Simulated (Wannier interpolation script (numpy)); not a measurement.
# Where the Berry curvature of FeNi sits

Tetrataenite (FeNi), tetragonal, space group P4/mmm (No. 123), a = 2.533 Å and c = 3.582 Å. The curvature comes from a PBE run with spin–orbit coupling in the unnamed code, interpolated by Wannier functions on 5 × 5 × 3 k-points. The map shows the z component of the Berry curvature of the filled states on the plane through Γ at right angles to z, over one repeat of the reciprocal lattice. Here x lies along a and z along c. The majority spins point along +z; turning them round would reverse the colours.

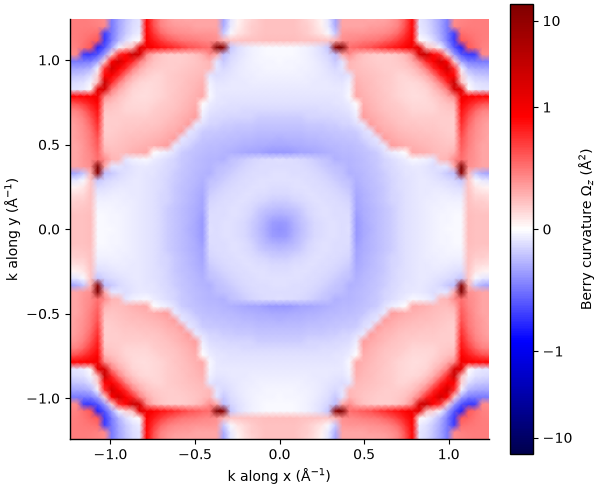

The curvature is uneven: 8 % of the points hold half of its total size. Sampled on 61 × 61 points, the values run from −0.5 to 15.5 Å², and the colour scale is logarithmic away from zero. The points lie 0.041 Å⁻¹ apart; finer structure doesn't show, so thin lines can break up into dashes, and the extremes depend on the spacing. Large values arise where a filled and an empty band nearly touch. Sums over the zone, such as the Hall conductivity, therefore need dense meshes.

Unless a measurement is named, the values are calculated.

The run (Wannier interpolation script, sums over meshes up to 50×50×30, PBE, spin-orbit, FeNi, 2 atoms, k-mesh 5×5×3, cutoff 930 eV) took 42 s on 2 threads of Arm Neoverse V2, shared host. The earlier runs whose files it reads are not counted.
